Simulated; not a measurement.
## Run report: Zr2Al3Zn, single-point calculation

Zr2Al3Zn (R-3m, 6 atoms in the cell), computed with DFT PBEsol, scalar-relativistic, plane waves, PAW, no spin polarisation.

The structure derives from a Materials Project entry. Figures and captions count atoms from 1; the log counts them from 0 in places.

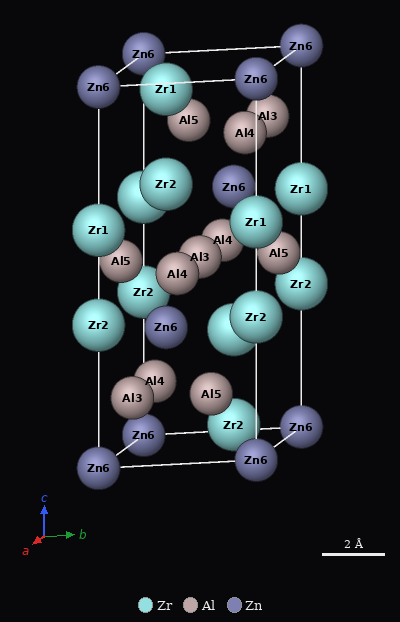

The structure as given in the input (spheres-only view of the cell 3 times as large as that of the calculation, set on its symmetry axes, seen slightly off an axis; atoms are numbered from 1 in the order of the input).

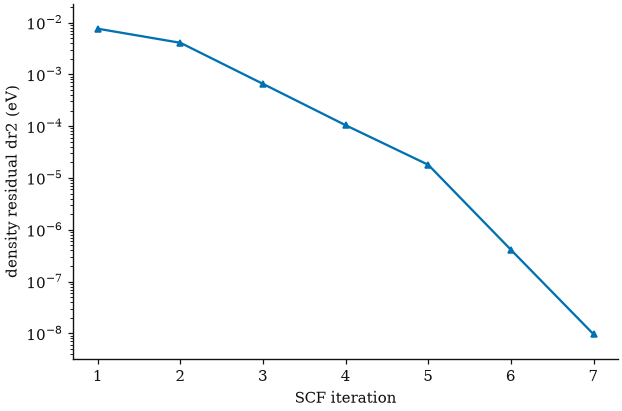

Convergence of the self-consistent field: density residual dr2 against the SCF iteration. The residual falls at every step.

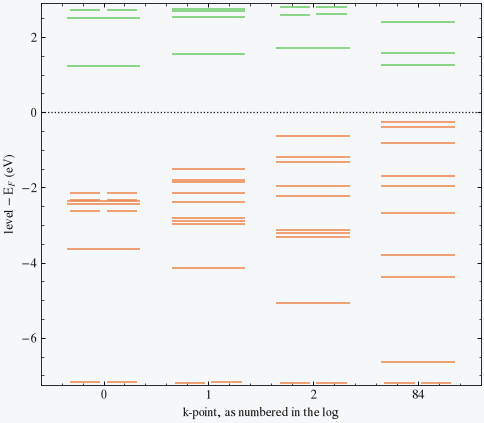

Kohn–Sham levels near the Fermi level (dotted) at the few k-points that the log prints; levels within 0.02 eV of each other stand side by side. The system is metallic on the full mesh.

These pictures come from the run below.

## The input
```yaml
crystal:
  lattice:
    - [2.6532271512, 1.53184141, 4.2474572939]
    - [-2.6532271512, 1.53184141, 4.2474572939]
    - [0.0, -3.06368282, 4.2474572939]
  atoms:
    - { symbol: Zr, position: [0.62451039, 0.62451039, 0.62451039] }
    - { symbol: Zr, position: [0.37548961, 0.37548961, 0.37548961] }
    - { symbol: Al, position: [0.0, 0.5, 0.0] }
    - { symbol: Al, position: [0.5, 0.0, 0.0] }
    - { symbol: Al, position: [0.0, 0.0, 0.5] }
    - { symbol: Zn, position: [0.0, 0.0, 0.0] }
basis:
  ecutwfc: 420
  fft_grid_basis: typed
kpoints:
  mp_grid: { grid: [9, 9, 9] }
hamiltonian:
  xc: pbesol
  pseudopotentials: { kind: paw }
scf:
  occupations: { method: gaussian, width: 0.05 }
output:
  forces: true
  stress: true
  eigenvalues: true
  bader: true
  write_density: true
  volumetric_format: npy
```

Launched with:
```bash
dft run input.yaml --threads 2 --pin off --max-ram 4096MiB --backend cpu --events-out ev --progress --plain --runs-dir out
```

## What the program printed
```
Engine: dft, aarch64-unknown-linux-gnu
Pseudopotentials: kind: paw
Pseudopotential: Zr, paw, valence charge 12, recommended cutoff 420 eV (normal), Zr.paw
Pseudopotential: Al, paw, valence charge 3, recommended cutoff 420 eV (normal), Al.paw
Pseudopotential: Zn, paw, valence charge 12, recommended cutoff 420 eV (normal), Zn.paw
Functional definition: PBEsol
  exchange = pbesol_x
  correlation = pbesol_c
Crystal: 6 atoms, lattice volume = 103.578 Å³
Basis set: ecut = 420 eV, 2037 PW (Γ), exchange–correlation on 72×72×72 points (8 copies of the dense FFT grid, shifted against one another)
Bands: 29, of which v1, the nominal top of the filled ones, is band 23 counted from 1 (22 counted from 0)
Symmetry: 12 space group operations
Space group: R-3m (ITA 166), of the structure as read, at distance tolerance 4.7e-5 Å
k-points: 85 of 729
Non-local potential: Zr, projectors of the file, l = 0: 3, l = 1: 2, l = 2: 2, l = 3: 2
Non-local potential: Al, projectors of the file, l = 0: 2, l = 1: 2, l = 2: 1
Non-local potential: Zn, projectors of the file, l = 0: 2, l = 1: 2, l = 2: 3, l = 3: 1
PAW form: soft (Blöchl's): semilocal exchange-correlation on the pseudo side does not see the compensation charge
PAW frozen core: Zr, regenerated for the run's functional, and the local potential with it (the file was generated under x = pbe(κ = 0.804, μ = 0.2195149727645171), c = pbe(β = 0.06672455060314922))
PAW frozen core: Al, regenerated for the run's functional, and the local potential with it (the file was generated under x = pbe(κ = 0.804, μ = 0.2195149727645171), c = pbe(β = 0.06672455060314922))
PAW frozen core: Zn, regenerated for the run's functional, and the local potential with it (the file was generated under x = pbe(κ = 0.804, μ = 0.2195149727645171), c = pbe(β = 0.06672455060314922))
PAW one-centre angular grid: Zr, 590 points (default); XC on 64 Gauss nodes
PAW one-centre angular grid: Al, 110 points (default); XC on 64 Gauss nodes
PAW one-centre angular grid: Zn, 590 points (default); XC on 64 Gauss nodes
Initial density: superposition of atomic densities (neutral atoms: chi_scale 0, normalization atom), corrected by the library's trained network
Initial wavefunctions: pseudopotential atomic-orbital guess
Functional: x = pbesol(κ = 0.804, μ = 0.12345679012345678), c = pbesol(β = 0.046)
SCF iter   1: F=—  HF=-13115.001099 eV  |F-HF|=—  |Δ(HF+E_count)|=         —  Δρ=2.56e-3  dr2=7.60e-3  ethr=1.77e-3  ⟨swp⟩=6.9  Hψ=12565  notcnv=0
preconditioner: auto → Kerker (q_TF=auto, 2.374 Å⁻¹)  [metal: Δε(μ)=0.019 eV  Ē_g=6.830 eV  σ=0.050 eV  W_gap=0.20  n_scr=20 (ndim 8)  ℏωp=19.6 eV  f_vac=0.000  D(μ)=2.26/eV (n_scr^D=14)]
SCF iter   2: F=—  HF=-13114.999505 eV  |F-HF|=—  |Δ(HF+E_count)|=   1.59e-3  Δρ=1.55e-3  dr2=4.06e-3  ethr=1.69e-5  ⟨swp⟩=1.8  Hψ=3821  notcnv=0
SCF iter   3: F=—  HF=-13114.998576 eV  |F-HF|=—  |Δ(HF+E_count)|=   9.29e-4  Δρ=6.41e-4  dr2=6.53e-4  ethr=9.03e-6  ⟨swp⟩=2.1  Hψ=3578  notcnv=0
SCF iter   4: F=—  HF=-13114.998432 eV  |F-HF|=—  |Δ(HF+E_count)|=   1.44e-4  Δρ=2.23e-4  dr2=1.04e-4  ethr=1.45e-6  ⟨swp⟩=2.0  Hψ=3468  notcnv=0
SCF iter   5: F=—  HF=-13114.998412 eV  |F-HF|=—  |Δ(HF+E_count)|=   2.01e-5  Δρ=1.39e-4  dr2=1.79e-5  ethr=2.32e-7  ⟨swp⟩=2.0  Hψ=3527  notcnv=0
SCF iter   6: F=—  HF=-13114.998401 eV  |F-HF|=—  |Δ(HF+E_count)|=   1.03e-5  Δρ=1.81e-5  dr2=4.10e-7  ethr=3.98e-8  ⟨swp⟩=2.0  Hψ=3439  notcnv=0
SCF iter   7: F=-13114.998401 eV  HF=-13114.998401 eV  |F-HF|=2.30e-9  |Δ(HF+E_count)|=   1.04e-7  Δρ=3.30e-6  dr2=9.60e-9  ethr=2.22e-10  ⟨swp⟩=8.0  Hψ=10509  notcnv=0
SCF 1 converged in 7 iterations: F = -13114.998401 eV  dr2 = 9.60e-9
  greatest PAW one-centre occupation: 0.996 electrons in one spin orbital (limit 2), on the Zr atom at site 1 (counted from 0), in its partial waves of l = 0
SCF converged after 7 iterations
Free energy (F): -13114.998401 eV
Harris-Foulkes:  -13114.998401 eV  (|F-HF|=2.30e-9)
Internal energy: -13114.995541 eV  (E = F + TS)
E sigma→0 (E₀):  -13114.996971 eV
Entropy (-TS):   -0.002861 eV (-0.477 meV/atom)
Fermi energy:    11.402243 eV
--- Per-component energies (eV) ---
  E_band       = -132.924389
  E_kinetic    = 869.122629
  E_local      = -3353.233162  (includes V_loc(G=0)·N_el)
  E_nonlocal   = 802.809480
  E_hartree    = 1316.688910
  E_xc         = -578.390317
  E_vxc        = -525.278385  (∫ρ·V_xc dr)
  E_paw        = -8949.503976  (= ΣΔE_a)
  E_vpaw       = -559.720534  (= ΣTr[D̂ρ^β])
  E_aug_tail   = -0.000325  (compensation charges beyond the density's cutoff)
  E_ewald      = -3223.674993
  E_core_change = 1.186213  (= ΣΔE_core)
  E_smearing   = -0.002861  (= −TS)
  E_closure    = -0.000000  (closes the sum)
  Σ components = -13114.998401   (vs F -13114.998401, Δ=0.00e0)
--- Forces (eV/Å), atoms counted from 1 ---
  atom   1  Zr     0.00000000    -0.00000000    -0.02837460
  atom   2  Zr     0.00000000     0.00000000     0.02837460
  atom   3  Al    -0.00000000    -0.00000000     0.00000000
  atom   4  Al    -0.00000000    -0.00000000    -0.00000000
  atom   5  Al     0.00000000    -0.00000000     0.00000000
  atom   6  Zn    -0.00000000     0.00000000     0.00000000
  max |Σ_I F_I| component: 6.94e-18 eV/Å
--- Stress (GPa, compression-positive) ---
       -1.930531       0.000000       0.000000
        0.000000      -1.930531      -0.000000
        0.000000      -0.000000      -2.059705
  P = ⅓ Tr σ = -1.9736 GPa (-19.736 kbar)
--- Band table (eV; the first three rows and the last of 85) ---
  k-point 0: bands = ["-37.0657", "-36.9778", "-15.2463", "-15.2264", "-15.2264", "-14.9985", "-14.9985", "-14.9627", "1.6925", "3.9477", "3.9477", "4.0519", "4.2182", "4.2182", "7.7638", "8.7632", "8.7632", "8.9692", "9.0408", "9.0772", "9.0772", "9.2630", "9.2630", "12.6305", "13.9194", "14.1311", "14.1311", "14.5645", "14.5645"]
  k-point 1: bands = ["-37.0638", "-36.9797", "-15.2495", "-15.2300", "-15.2270", "-14.9987", "-14.9950", "-14.9598", "1.7908", "3.9443", "3.9472", "4.0574", "4.2132", "4.2164", "7.2583", "8.4394", "8.5122", "8.5779", "9.0231", "9.2501", "9.5565", "9.5933", "9.8989", "12.9407", "13.9314", "14.0986", "14.1397", "14.4767", "14.5261"]
  k-point 2: bands = ["-37.0586", "-36.9849", "-15.2576", "-15.2385", "-15.2287", "-14.9992", "-14.9864", "-14.9523", "2.0723", "3.9356", "3.9463", "4.0748", "4.2001", "4.2119", "6.3316", "8.0904", "8.1885", "8.2719", "9.1621", "9.4457", "10.0817", "10.2174", "10.7601", "13.1075", "14.0008", "14.0089", "14.1922", "14.2084", "14.3464"]
  k-point 84: bands = ["-37.0375", "-37.0060", "-15.2830", "-15.2641", "-15.2271", "-14.9956", "-14.9610", "-14.9392", "3.2497", "3.8530", "4.0067", "4.0208", "4.2057", "4.2101", "4.7536", "7.0180", "7.6054", "8.7278", "9.4339", "9.7065", "10.5721", "11.0221", "11.1509", "12.6576", "12.9906", "13.7981", "14.6187", "14.7644", "15.0153"]
--- Bader charges: 6 sites ---
  site symbol  charge [e]  shift [e]
     0     Zr      0.8394     0.0000
     1     Zr      0.8394     0.0000
     2     Al     -0.1341     0.0002
     3     Al     -0.1341     0.0002
     4     Al     -0.1341     0.0002
     5     Zn     -1.2766     0.0005
  estimated error of the sums over rays = 7.8e-4 e
```

## Results in brief

- outcome: converged
- space group (tolerance 0.01 Å): R-3m (166)
- electrons treated: 45
- free energy: −13114.9984 eV
- Fermi energy: 11.402 eV
- gap on the k-point mesh: none (metallic)
- pressure: −1.97 GPa
- largest force (length of the vector): 0.028 eV/Å
- hardware: 2 threads of Arm Neoverse N1, 98 GiB of memory available, shared host
- wall time: 47 s (CPU time 92 s)
- peak memory: 0.5 GiB
